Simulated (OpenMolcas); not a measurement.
## Run report: Zn⁺, multiconfigurational calculation

- system: Zn⁺.
- method: state-averaged SS-CASPT2, IPEA shift 0.2, closed shells 3s 3p 3d correlated, active space 1 electron in the shells 4s 4p, basis ANO-R3, X2C scalar Hamiltonian, spin-orbit coupling by RASSI with atomic mean-field integrals (OpenMolcas)

**Key numbers**

- outcome: converged
- lowest level: 4s ²S₁/₂
- first excited level: 4p ²P°₁/₂, 67,271 cm⁻¹ (measured: 48,481)
- energy of the lowest spin-free term: −1794.99922 hartree
- energy of the lowest spin-orbit level: −1794.99922 hartree
- CASPT2 correlation energy: −0.9733 hartree
- largest spread among components of a term: 0.0 cm⁻¹
- lowest reference weight: 0.918
- hardware: 1 CPU thread, shared host
- wall time: 1.9 s

**Remarks**

Against measured levels the run misses widely: 4p1 2P* J = 3/2 comes out at 68,646 cm⁻¹ where 49,355 cm⁻¹ is measured.

**The input**
```
&GATEWAY
Coord
1

Zn 0.0 0.0 0.0
Basis=ANO-R3
Group=XYZ
NoMove
AngMom=0.0 0.0 0.0
AMFI
&SEWARD
&RASSCF
FileOrb=start.orb
Symmetry=1
Spin=2
nActEl=1 0 0
Inactive=8 6
Ras2=1 3
CIRoot=1 1 1
SDav=1
CIMx=300
Iter=120 100
PrWF=0.3
OrbListing=Nothing
MaxOrb=0
Atom
>>> COPY $Project.JobIph JOB001
&RASSCF
FileOrb=start.orb
Symmetry=2
Spin=2
nActEl=1 0 0
Inactive=8 6
Ras2=1 3
CIRoot=3 3 1
SDav=3
CIMx=300
Iter=120 100
PrWF=0.3
OrbListing=Nothing
MaxOrb=0
Atom
>>> COPY $Project.JobIph JOB002
&RASSI
NrOfJobIphs=2 1 3
1
1 2 3
IphNames
JOB001
JOB002
EJob
SpinOrbit
DIPRint=1.0
SOCoupling=1000.0
Subsets=2
MEES
Property=10
'ANGMOM' 1 'ANGMOM' 2 'ANGMOM' 3 'MLTPL  1' 1 'MLTPL  1' 2 'MLTPL  1' 3
'AMFI' 1 'AMFI' 2 'AMFI' 3 'MLTPL  2' 6
SOProperty=3
'ANGMOM' 1 'ANGMOM' 2 'ANGMOM' 3
>>> COPY JOB001 $Project.JobIph
&CASPT2
Multistate=1 1
Frozen=2 3
IPEA=0.2
MaxIter=60
WThr=0.0 0.3 0.05
PrWF=0.5
NoMix
>>> COPY JOB002 $Project.JobIph
&CASPT2
Multistate=3 1 2 3
NoMult
Frozen=2 3
IPEA=0.2
MaxIter=60
WThr=0.0 0.3 0.05
PrWF=0.5
NoMix
```

The file start.orb holds starting orbitals from an earlier step. A driver script formed the levels outside the program, from RASSI's spin-orbit matrix and the CASPT2 energies (for multi-state variants, the effective Hamiltonian), averaged over the components of each term or state. The log and the time are those of the CASPT2 step.

Command:
```bash
OMP_NUM_THREADS=1 MOLCAS_MEM=2252 MOLCAS_PROJECT=a pymolcas a.inp > a.log  # once for each step of the input, in one work folder
```

**The program's output (extracts)**
```
--- CASPT2 ---
Orbital specifications:
      -----------------------

      Symmetry species                           1   2
                                                ag  au
      Frozen orbitals                            2   3
      Inactive orbitals                          6   3
      Active orbitals                            1   3
      Secondary orbitals                        41  38
      Deleted orbitals                           0   0
      Number of basis functions                 50  47
Type of calculation                        SS-CASPT2
      Fock operator                              state-specific
      IPEA shift                                 0.20
      Real shift                                 0.00
      Imaginary shift                            0.00
      The input orbitals will be transformed to quasi-canonical
Reference energy:       -1794.0259218526
      E2 (Non-variational):      -0.9733029823
      E2 (Variational):          -0.9733029607
      Total energy:           -1794.9992248133
      Residual norm:              0.0000003801
      Reference weight:           0.91834
      Contributions to the CASPT2 correlation energy
      Active & Virtual Only:          0.0000000000
      One Inactive Excited:          -0.0373470731
      Two Inactive Excited:          -0.9359559092
::    CASPT2 Root  1     Total energy:  -1794.99922481
--- CASPT2 ---
Orbital specifications:
      -----------------------

      Symmetry species                           1   2
                                                ag  au
      Frozen orbitals                            2   3
      Inactive orbitals                          6   3
      Active orbitals                            1   3
      Secondary orbitals                        41  38
      Deleted orbitals                           0   0
      Number of basis functions                 50  47
Type of calculation                        SS-CASPT2
      Fock operator                              state-specific
      IPEA shift                                 0.20
      Real shift                                 0.00
      Imaginary shift                            0.00
      The input orbitals will be transformed to quasi-canonical
Reference energy:       -1793.7188774318
      E2 (Non-variational):      -0.9696617519
      E2 (Variational):          -0.9696617544
      Total energy:           -1794.6885391862
      Residual norm:              0.0000002069
      Reference weight:           0.91815
      Contributions to the CASPT2 correlation energy
      Active & Virtual Only:          0.0000000000
      One Inactive Excited:          -0.0360093000
      Two Inactive Excited:          -0.9336524519
Reference energy:       -1793.7188774318
      E2 (Non-variational):      -0.9696617519
      E2 (Variational):          -0.9696617544
      Total energy:           -1794.6885391862
      Residual norm:              0.0000002069
      Reference weight:           0.91815
      Contributions to the CASPT2 correlation energy
      Active & Virtual Only:          0.0000000000
      One Inactive Excited:          -0.0360093000
      Two Inactive Excited:          -0.9336524519
::    CASPT2 Root  1     Total energy:  -1794.68853919
::    CASPT2 Root  2     Total energy:  -1794.68853919
::    CASPT2 Root  3     Total energy:  -1794.68853919
```

**Spin-orbit levels, grouped by J and assigned**

```tsv
Configuration	Level	E (cm⁻¹)	LS purity (%)	Landé g
4s	²S₁/₂	0	100	2.002
4p	²P°₁/₂	67,270	100	0.666
4p	²P°₃/₂	68,650	100	1.334
```

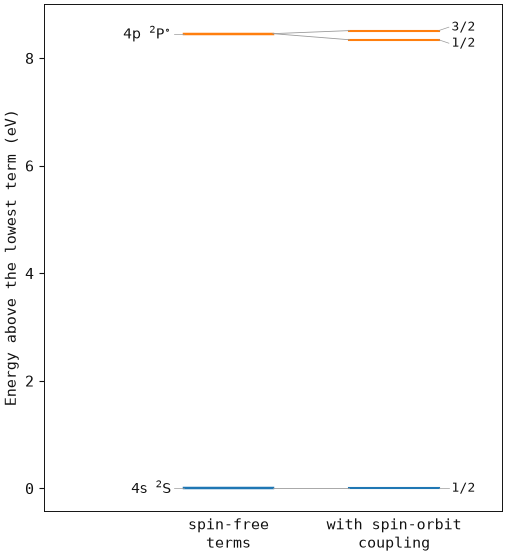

Figure 1. Terms of Zn II (Zn⁺) without and with spin-orbit coupling; numbers at the right are J. 4s ²S (at 0) gives the one level J = 1/2; 4p ²P° (at 8.45 eV) splits over 0.170 eV into J = 1/2, 3/2 from the bottom up (normal). The ground level lies 0 below the lowest term.
